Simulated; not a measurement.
# HO (doublet): trial inputs and their diagnosis at distance O1–H2 = 1.817 Å

2 inputs are run for HO (doublet) as typed; the log has to tell whether the result can be used and what must change.

The runs use an electronic-structure code, Gaussian basis; the settings change from run to run.

18 further runs of the same task are left out: 14 that didn't finish, 4 set aside as unsound or not needed.

## (1) The geometry

The geometry derives from a PBE0/def2-TZVP stationary point (not a proven minimum). One bond is set to the value named and the two fragments are kept rigid.

2 atoms, charge 0, spin multiplicity 2.

Atoms are counted from 1 here; the program's logs count them from 0.

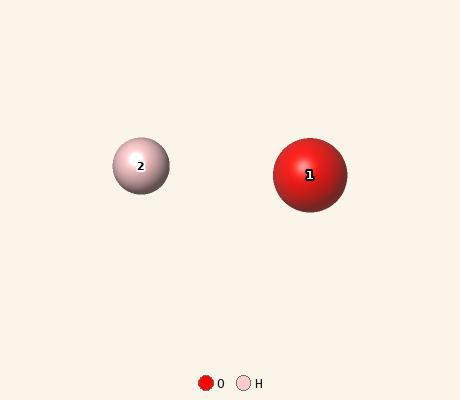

The structure; oxygen red, hydrogen pink; atoms are numbered from 1 in the order of the file.

## (2) Attempt 1

in.yaml reads:

```yaml
crystal:
  periodic: [false, false, false]
  atoms:
    - {symbol: O, position_ang: [0.000000, 0.000000, 0.000000]}
    - {symbol: H, position_ang: [0.000000, 0.000000, 1.817000]}
basis:
  gaussian: {orbitals: x2c-TZVPPall, fitting: {mean_field: def2-universal-jkfit}}
magnetization: {spin_polarized: false, initial_magnetization: 1}
correlation: {active_space: {ras: {orbitals: [4, 1, 40], electrons: 6, max_holes: 2, max_particles: 2}, fixed_orbitals: true}}
```

On the command line:

```
> dft run in.yaml --threads 1 --pin off --events-out ev --progress --plain --max-ram 2393MiB
```

Output:

```text
Functional definition: HF
  name "HF"
  cite "Fock, Z. Phys. 61, 126 (1930) doi:10.1007/BF01340294"
  parent pbe
  exchange = exact_x
  correlation = 0
95 factors; integrals over basis functions are off by at most 1.5e0 eV
mean field evaluation 1: about -2046.8353 eV, gradient 2.0e1 eV
mean field evaluation 2: about -2047.6343 eV, gradient 2.0e1 eV
mean field evaluation 4: about -2048.5450 eV, gradient 1.1e0 eV
mean field evaluation 8: about -2037.3530 eV, gradient 2.0e1 eV
mean field evaluation 16: about -2040.5670 eV, gradient 6.5e0 eV
mean field evaluation 32: about -2046.9162 eV, gradient 1.5e0 eV
mean field -2048.55259581 eV, -75.2829193371 hartree, gradient 2.1e-6 eV, S^2 0.750000; 5 other end points of the search recorded, 0 dependent functions left out
reference -2048.55259581 eV, -75.2829193371 hartree; 5, 4 occupied and 40, 41 virtual orbitals, 95 factors
Error: 6 electrons in 45 orbitals form no window around the highest filled level of the reference
```

It took 0.21 s on 1 thread of Arm Neoverse V1, shared host.

**Diagnosis.** The run stopped with an error. The electron count of the restricted space is wrong. Cure: count the correlated electrons again.

## (3) Attempt 2

in.yaml reads:

```yaml
crystal:
  periodic: [false, false, false]
  atoms:
    - {symbol: O, position_ang: [0.000000, 0.000000, 0.000000]}
    - {symbol: H, position_ang: [0.000000, 0.000000, 1.817000]}
basis:
  gaussian: {orbitals: aug-cc-pVDZ}
magnetization: {spin_polarized: false, initial_magnetization: 1}
hamiltonian: {xc: r2scan}
correlation: {method: fic_mrcisd_q, electrons: outside_noble_gas, active_space: {window: {electrons: 3, orbitals: 3}}}
```

Launched as before.

Output:

```text
Error: invalid value for `correlation.active_space`: it starts from restricted Hartree–Fock orbitals; set hamiltonian.xc: hf without magnetization.spin_polarized
```

Run time: 0.03 s. Hardware: 1 thread of Arm Neoverse V1, shared host.

Diagnosis: The run was refused. An active space is asked on a functional's orbitals. Cure: start from Hartree-Fock.

## (4) How the runs ended

```
attempt                      level                ended                                                cause    time
      1          CISD/x2c-TZVPPall  stopped by an error  the electron count of the restricted space is wrong  0.21 s
      2  MRCISD+Q(3,3)/aug-cc-pVDZ              refused  an active space is asked on a functional's orbitals  0.03 s
```

1 stopped by an error, 1 refused.
